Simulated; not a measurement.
Run report: YF7, single-point calculation

- system: YF7 (Fm-3m, 8 atoms in the cell)
- method: DFT, PBE, plane waves, PAW, spin-polarised

The structure was made by a generator, so it may or may not be a known phase. Figures and captions count atoms from 1; the log counts them from 0 in places.

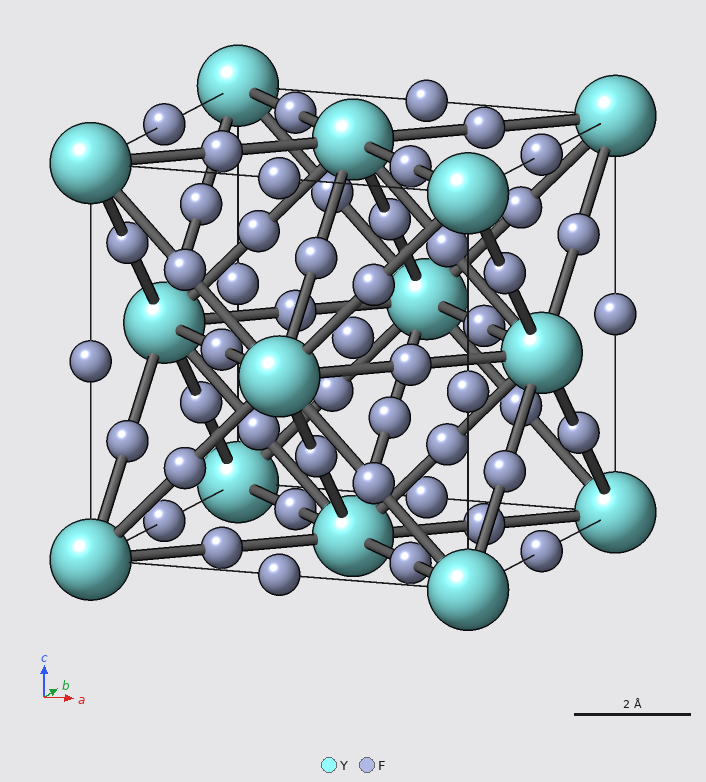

*The structure (ball-and-stick view of the cell 4 times as large as that of the calculation, set on its symmetry axes, seen slightly off an axis).*

The input
```yaml
crystal:
  lattice:
    - [0.0, 3.5073440839, 3.5073440839]
    - [3.5073440839, 0.0, 3.5073440839]
    - [3.5073440839, 3.5073440839, 0.0]
  atoms:
    - { symbol: "Y", position: [0.0, 0.0, 0.0] }
    - { symbol: F, position: [0.5, 0.5, 0.5], spin: 0.64 }
    - { symbol: F, position: [0.0, 0.0, 0.5], spin: 0.64 }
    - { symbol: F, position: [0.5, 0.0, 0.5], spin: 0.64 }
    - { symbol: F, position: [0.0, 0.5, 0.5], spin: 0.64 }
    - { symbol: F, position: [0.5, 0.5, 0.0], spin: 0.64 }
    - { symbol: F, position: [0.0, 0.5, 0.0], spin: 0.64 }
    - { symbol: F, position: [0.5, 0.0, 0.0], spin: 0.64 }
basis:
  ecutwfc: 420
kpoints:
  mp_grid: { grid: [10, 10, 10], shift: [0.5, 0.5, 0.5] }
hamiltonian:
  xc: pbe
scf:
  occupations: { method: gaussian, width: 0.1 }
output:
  forces: true
  eigenvalues: true
  stress: true
magnetization:
  spin_polarized: true
```

Launched with:
```bash
dft run input.yaml --threads 1 --pin off --max-ram 2048MiB --backend cpu --events-out ev --progress --plain --runs-dir out
```

Log
```
Warning: crystal.symmetry: narrowed to the stabiliser of the k-point mesh — unitary ops 48 → 12; excluded 36 operations that carry a point of the 10×10×10 mesh (shift [0.5, 0.5, 0.5]) off the mesh (the run samples exactly the mesh kpoints.mp_grid names, as under crystal.symmetry.detect: false, and its converged state has the mesh's symmetry, not the crystal's; ε∞, the Born charges and the force constants of a linear response (`dielectric:` by the response, `phonons.method: dfpt`) are averaged over those of the crystal's operations that the state keeps within a tolerance, where `mesh_tensors`, `unaveraged_element` or `gamma_mean_max_change_ev_ang2` stands beside them; a row that `dielectric.field_direction` solves alone is averaged likewise, with nothing beside; a Γ-centred mesh of equal divisions is mapped onto itself by every operation and keeps the whole group, as does a half-shifted one under kpoints.further_shifts: images)
Engine: dft, aarch64-unknown-linux-gnu
Pseudopotentials: kind: paw
Pseudopotential: Y, paw, valence charge 11, recommended cutoff 420 eV (normal), Y.paw
Pseudopotential: F, paw, valence charge 7, recommended cutoff 420 eV (normal), F.paw
Functional definition: PBE
  parameter kappa = 0.804
  parameter beta = 0.06672455060314922
  exchange = pbe_x(kappa = kappa, mu = beta*pi^2/3)
  correlation = pbe_c(beta = beta)
Crystal: 8 atoms, lattice volume = 86.291 Å³
Basis set: ecut = 420 eV, 1687 PW (Γ), exchange–correlation on 72×72×72 points (8 copies of the dense FFT grid, shifted against one another)
Bands: 41, of which v1, the nominal top of the filled ones, is band 30 counted from 1 (29 counted from 0)
Symmetry: 12 space group operations
k-points: 110 of 1000
Non-local potential: Y, projectors of the file, l = 0: 3, l = 1: 2, l = 2: 2, l = 3: 1
Non-local potential: F, projectors of the file, l = 0: 2, l = 1: 2, l = 2: 1
PAW form: soft (Blöchl's): semilocal exchange-correlation on the pseudo side does not see the compensation charge
PAW one-centre angular grid: Y, 590 points (default); XC on 64 Gauss nodes
PAW one-centre angular grid: F, 110 points (default); XC on 64 Gauss nodes
Initial density: superposition of atomic densities (chi_scale 0.1, normalization cell, long waves kept (reshape's long-wave potential 0.01 eV rms))
Starting moments: Σ|m| = 4.48 μB on 7 of 8 sites
Initial wavefunctions: pseudopotential atomic-orbital guess
Functional: x = pbe(κ = 0.804, μ = 0.2195149727645171), c = pbe(β = 0.06672455060314922)
SCF iter   1: F=—  HF=-9500.677391 eV  |F-HF|=—  |Δ(HF+E_count)|=         —  Δρ=5.82e-2 (↑3.63e-2 ↓5.82e-2)  dr2=5.46e0  dr2_m=7.46e-1  M=4.000 μB ∫|m|=4.188 μB  β_m=0.30  ethr=3.10e-3  ⟨swp⟩=8.3  Hψ=36923  notcnv=0
Mixer restart at iter 1: flushing history
preconditioner: auto → Kerker (q_TF=auto, 2.568 Å⁻¹)  [metal: Δε(μ)=0.001 eV  Ē_g=16.159 eV  σ=0.100 eV  W_gap=0.01  n_scr=26 (ndim 8)  ℏωp=30.4 eV  f_vac=0.000  D(μ)=8.93/eV (n_scr^D=112)]
spin=Collinear: Kerker preconditioning applied to the charge; magnetization (m = ρ↑ − ρ↓) channel mixes plain (no charge-response kernel on spin).
SCF iter   2: F=—  HF=-9499.992986 eV  |F-HF|=—  |Δ(HF+E_count)|=   6.84e-1  Δρ=3.78e-2 (↑2.10e-2 ↓3.78e-2)  dr2=2.46e0  dr2_m=3.98e-1  M=4.000 μB ∫|m|=4.174 μB  β_m=0.55  ethr=3.10e-3  ⟨swp⟩=2.0  Hψ=12551  notcnv=0  defer=815
SCF iter   3: F=—  HF=-9500.295730 eV  |F-HF|=—  |Δ(HF+E_count)|=   3.03e-1  Δρ=9.10e-3 (↑8.44e-3 ↓9.10e-3)  dr2=3.54e-1  dr2_m=1.41e-2  M=4.000 μB ∫|m|=4.164 μB  β_m=0.74  ethr=3.10e-3  ⟨swp⟩=2.9  Hψ=14467  notcnv=0  defer=810
SCF iter   4: F=—  HF=-9500.296444 eV  |F-HF|=—  |Δ(HF+E_count)|=   7.14e-4  Δρ=6.54e-3 (↑3.33e-3 ↓6.54e-3)  dr2=3.39e-2  dr2_m=1.33e-2  M=4.000 μB ∫|m|=4.163 μB  β_m=0.87  ethr=5.91e-4  ⟨swp⟩=2.9  Hψ=18249  notcnv=0  defer=802
SCF iter   5: F=—  HF=-9500.324245 eV  |F-HF|=—  |Δ(HF+E_count)|=   2.78e-2  Δρ=2.70e-3 (↑1.41e-3 ↓2.70e-3)  dr2=1.15e-2  dr2_m=1.96e-3  M=4.000 μB ∫|m|=4.160 μB  β_m=0.93  ethr=5.65e-5  ⟨swp⟩=2.0  Hψ=15602  notcnv=0  defer=802
SCF iter   6: F=—  HF=-9500.317960 eV  |F-HF|=—  |Δ(HF+E_count)|=   6.28e-3  Δρ=3.40e-3 (↑7.93e-4 ↓3.40e-3)  dr2=8.57e-3  dr2_m=1.86e-3  M=4.000 μB ∫|m|=4.160 μB  β_m=0.82  ethr=1.92e-5  ⟨swp⟩=2.0  Hψ=15467  notcnv=0  defer=801
SCF iter   7: F=—  HF=-9500.321679 eV  |F-HF|=—  |Δ(HF+E_count)|=   3.72e-3  Δρ=1.42e-3 (↑4.69e-4 ↓1.42e-3)  dr2=1.34e-3  dr2_m=5.72e-4  M=4.000 μB ∫|m|=4.159 μB  β_m=0.91  ethr=1.43e-5  ⟨swp⟩=2.0  Hψ=14560  notcnv=0  defer=801
SCF iter   8: F=—  HF=-9500.322243 eV  |F-HF|=—  |Δ(HF+E_count)|=   5.63e-4  Δρ=4.94e-4 (↑1.28e-4 ↓4.94e-4)  dr2=2.57e-4  dr2_m=4.82e-5  M=4.000 μB ∫|m|=4.159 μB  β_m=0.96  ethr=2.23e-6  ⟨swp⟩=1.9  Hψ=12351  notcnv=0  defer=800
SCF iter   9: F=—  HF=-9500.322270 eV  |F-HF|=—  |Δ(HF+E_count)|=   2.73e-5  Δρ=1.23e-4 (↑5.12e-5 ↓1.23e-4)  dr2=2.07e-5  dr2_m=2.33e-6  M=4.000 μB ∫|m|=4.159 μB  β_m=0.98  ethr=4.29e-7  ⟨swp⟩=2.2  Hψ=14077  notcnv=0  defer=800
SCF iter  10: F=—  HF=-9500.322268 eV  |F-HF|=—  |Δ(HF+E_count)|=   2.02e-6  Δρ=5.47e-5 (↑1.08e-5 ↓5.47e-5)  dr2=1.22e-6  dr2_m=5.83e-7  M=4.000 μB ∫|m|=4.159 μB  β_m=0.99  ethr=3.45e-8  ⟨swp⟩=2.0  Hψ=13253  notcnv=0  defer=800
SCF iter  11: F=—  HF=-9500.322269 eV  |F-HF|=—  |Δ(HF+E_count)|=   7.86e-7  Δρ=3.13e-5 (↑7.64e-6 ↓3.13e-5)  dr2=7.82e-7  dr2_m=1.64e-7  M=4.000 μB ∫|m|=4.159 μB  β_m=0.99  ethr=2.03e-9  ⟨swp⟩=2.0  Hψ=14213  notcnv=0  defer=800
SCF iter  12: F=—  HF=-9500.322269 eV  |F-HF|=—  |Δ(HF+E_count)|=   5.91e-8  Δρ=8.29e-6 (↑3.42e-6 ↓8.29e-6)  dr2=8.57e-8  dr2_m=9.00e-9  M=4.000 μB ∫|m|=4.159 μB  β_m=0.93  ethr=1.30e-9  ⟨swp⟩=2.1  Hψ=13874  notcnv=0  defer=800
SCF iter  13: F=—  HF=-9500.322269 eV  |F-HF|=—  |Δ(HF+E_count)|=   1.16e-8  Δρ=1.39e-5 (↑1.59e-6 ↓1.39e-5)  dr2=2.18e-7  dr2_m=3.57e-8  M=4.000 μB ∫|m|=4.159 μB  β_m=0.92  ethr=1.43e-10  ⟨swp⟩=2.5  Hψ=14001  notcnv=0  defer=800
SCF iter  14: F=—  HF=-9500.322269 eV  |F-HF|=—  |Δ(HF+E_count)|=   3.12e-9  Δρ=1.05e-5 (↑4.60e-7 ↓1.05e-5)  dr2=1.18e-7  dr2_m=2.12e-8  M=4.000 μB ∫|m|=4.159 μB  β_m=0.96  ethr=1.43e-10  ⟨swp⟩=1.0  Hψ=9020  notcnv=0  defer=800
SCF iter  15: F=-9500.322269 eV  HF=-9500.322269 eV  |F-HF|=7.28e-10  |Δ(HF+E_count)|=   4.97e-9  Δρ=9.12e-7 (↑9.40e-8 ↓9.12e-7)  dr2=8.48e-10  dr2_m=1.58e-10  M=4.000 μB ∫|m|=4.159 μB  ethr=1.43e-10  ⟨swp⟩=10.8  Hψ=29232  notcnv=0
SCF 1 converged in 15 iterations: F = -9500.322269 eV  dr2 = 8.48e-10
  greatest PAW one-centre occupation: 0.993 electrons in one spin orbital (limit 2), on the Y atom at site 0 (counted from 0), in its partial waves of l = 0
```

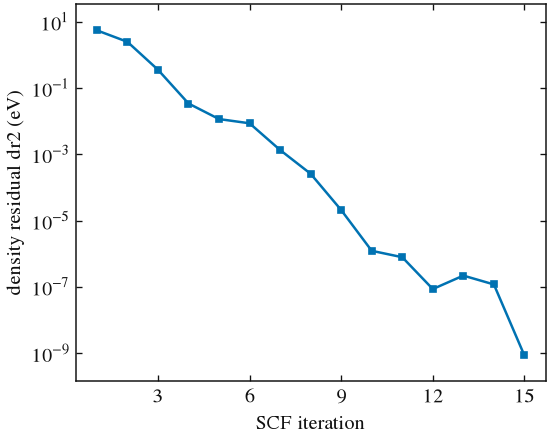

*Convergence of the self-consistent field: density residual dr2 against the SCF iteration.*

The residual comes down, with one marked jump up, by a factor of about 2.5, at step 13.

```
SCF converged after 15 iterations
Magnetization: 4.0000 μB (32.0000 up, 28.0000 down)
Absolute magnetization: 4.1587 μB (∫|ρ↑−ρ↓|, with the PAW one-centre terms)
Spin contamination: 0.0089 ħ² per cell (⟨S²⟩ above its minimum at these occupations)
Per-site moments (μB) at R_I (Å): [(-0.0183164081652877, 1.0230275490930862), (0.9065435116486684, 1.0230275490930862), (0.5260170093240893, 1.0230275490930862), (0.5260440384921515, 1.0230275490930862), (0.5260440384921523, 1.0230275490930862), (0.5260440384921518, 1.0230275490930862), (0.5260170093240897, 1.0230275490930862), (0.52601700932409, 1.0230275490930862)]
Free energy (F): -9500.322269 eV
Harris-Foulkes:  -9500.322269 eV  (|F-HF|=7.28e-10)
Internal energy: -9500.275040 eV  (E = F + TS)
E sigma→0 (E₀):  -9500.298654 eV
Entropy (-TS):   -0.047230 eV (-5.904 meV/atom)
Fermi energy:    3.587982 eV
--- Per-component energies (eV) ---
  E_band       = -353.187464
  E_kinetic    = 1722.029556
  E_local      = -3872.072382  (includes V_loc(G=0)·N_el)
  E_nonlocal   = 566.563421
  E_hartree    = 1320.287759
  E_xc         = -722.842677
  E_vxc        = -902.827101  (∫ρ·V_xc dr)
  E_paw        = -4222.503357  (= ΣΔE_a)
  E_vpaw       = -507.470488  (= ΣTr[D̂ρ^β])
  E_aug_tail   = 0.013949  (compensation charges beyond the density's cutoff)
  E_ewald      = -4291.751309
  E_smearing   = -0.047230  (= −TS)
  E_closure    = -0.000000  (closes the sum)
  Σ components = -9500.322269   (vs F -9500.322269, Δ=0.00e0)
--- Forces (eV/Å), atoms counted from 1 ---
  atom   1  Y     -0.00000000    -0.00000000    -0.00000000
  atom   2  F      0.00000000     0.00000000     0.00000000
  atom   3  F     -0.00000000    -0.00000000     0.00000000
  atom   4  F      0.00000000     0.00000000     0.00000000
  atom   5  F      0.00000000     0.00000000     0.00000000
  atom   6  F      0.00000000     0.00000000     0.00000000
  atom   7  F      0.00000000     0.00000000     0.00000000
  atom   8  F      0.00000000    -0.00000000    -0.00000000
  max |Σ_I F_I| component: 1.72e-28 eV/Å
--- Stress (GPa, compression-positive) ---
        0.000334      -0.001954      -0.001954
       -0.001954       0.000334      -0.001954
       -0.001954      -0.001954       0.000334
  P = ⅓ Tr σ = 0.0003 GPa (0.003 kbar)
--- Band table (eV; the first three rows and the last of 220) ---
  k-point 0 ↑: bands = ["-36.6883", "-18.6932", "-17.4566", "-17.4339", "-17.4339", "-17.3856", "-16.9795", "-16.9795", "-16.5778", "-16.5778", "-16.5641", "-1.1656", "-0.9188", "-0.9188", "-0.9122", "-0.0670", "-0.0412", "-0.0412", "1.6202", "1.6202", "1.6423", "2.0249", "2.0401", "2.0401", "2.6530", "2.6530", "2.6625", "2.6950", "2.6950", "2.9069", "2.9352", "2.9352", "10.1414", "10.1414", "10.5946", "10.5961", "10.5961", "13.0421", "19.8275", "21.0657", "21.8116"]
  k-point 1 ↑: bands = ["-36.6880", "-18.6856", "-17.5499", "-17.4888", "-17.4115", "-17.4073", "-17.0685", "-16.9977", "-16.5073", "-16.5067", "-16.4321", "-1.0938", "-0.8785", "-0.8549", "-0.8301", "-0.1408", "-0.0289", "0.0206", "1.5092", "1.5674", "1.6525", "1.9444", "2.0209", "2.0376", "2.5322", "2.5913", "2.6372", "2.6737", "2.6776", "2.7566", "2.9043", "2.9291", "10.2336", "10.2358", "10.6953", "10.7039", "10.7728", "13.2655", "19.7888", "20.9173", "21.5018"]
  k-point 2 ↑: bands = ["-36.6873", "-18.6697", "-17.7223", "-17.5235", "-17.4530", "-17.4129", "-17.1665", "-17.0587", "-16.3956", "-16.3850", "-16.2111", "-0.9514", "-0.7758", "-0.7375", "-0.6014", "-0.3059", "0.0648", "0.1443", "1.2991", "1.3857", "1.7137", "1.7537", "1.9877", "2.0195", "2.2959", "2.3875", "2.4167", "2.5675", "2.6574", "2.6667", "2.8638", "2.9050", "10.3713", "10.3953", "10.9278", "11.0203", "11.1331", "13.8073", "19.4603", "20.8169", "21.0235"]
  k-point 109 ↓: bands = ["-36.7037", "-17.9474", "-17.2703", "-17.0563", "-16.8448", "-16.2693", "-16.2430", "-16.0775", "-15.7743", "-15.7710", "-15.4590", "-0.3235", "0.5030", "0.5191", "0.6734", "0.9205", "1.0497", "1.4571", "1.4651", "1.5101", "2.0794", "2.4087", "2.4747", "2.6331", "2.9190", "3.3944", "3.4194", "3.4480", "3.7537", "3.7869", "4.0503", "4.1082", "10.6731", "10.7399", "11.4872", "12.0417", "12.0430", "16.2029", "17.7216", "20.0419", "20.1852"]
```

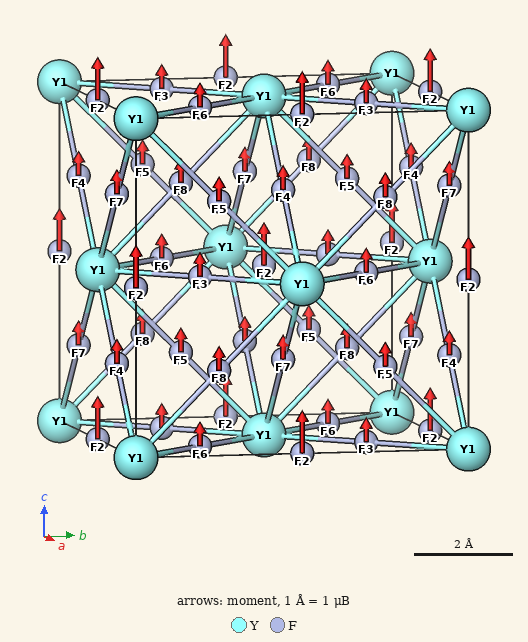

*Magnetic moments of the sites as red arrows (ball-and-stick view of the cell 4 times as large as that of the calculation, set on its symmetry axes, seen slightly off an axis; atoms are numbered from 1 in the order of the input); small moments hardly show. The run is collinear, so the axis drawn is arbitrary.*

Site moments: F2 (0.91 μB); F3, F4, F5, F6, F7, F8 (0.53 μB). They are counted near the atoms and needn't add up to the moment of the cell.

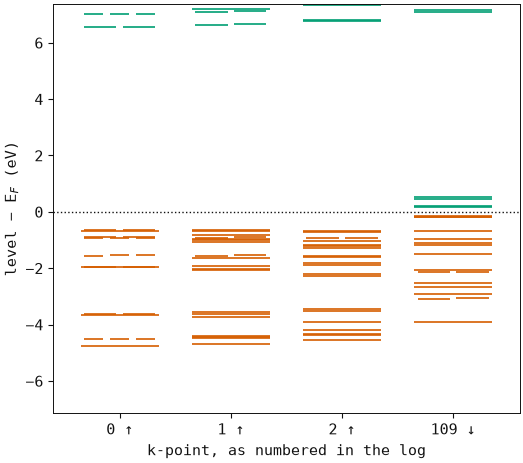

*Kohn–Sham levels near the Fermi level (dotted) at the few k-points that the log prints; levels within 0.02 eV of each other stand side by side.*

The system is metallic on the full mesh.

Results in brief

- outcome: converged
- space group (tolerance 0.01 Å): Fm-3m (225)
- electrons treated: 60
- free energy: −9500.3223 eV
- Fermi energy: 3.588 eV
- gap on the k-point mesh: none (metallic)
- net moment of the cell: 4.00 μB
- integrated absolute moment: 4.16 μB
- pressure: 0.00 GPa
- largest force (length of the vector): under 0.001 eV/Å
- hardware: 1 thread of Arm Neoverse V2, 24 GiB of memory available, shared host
- wall time: 63 s
- peak memory: 0.73 GiB

Settings chosen away from the usual ones: kpoints.mp_grid.shift set to [0.5, 0.5, 0.5]. The program warns: the k-point mesh lowers the symmetry that the run can use.
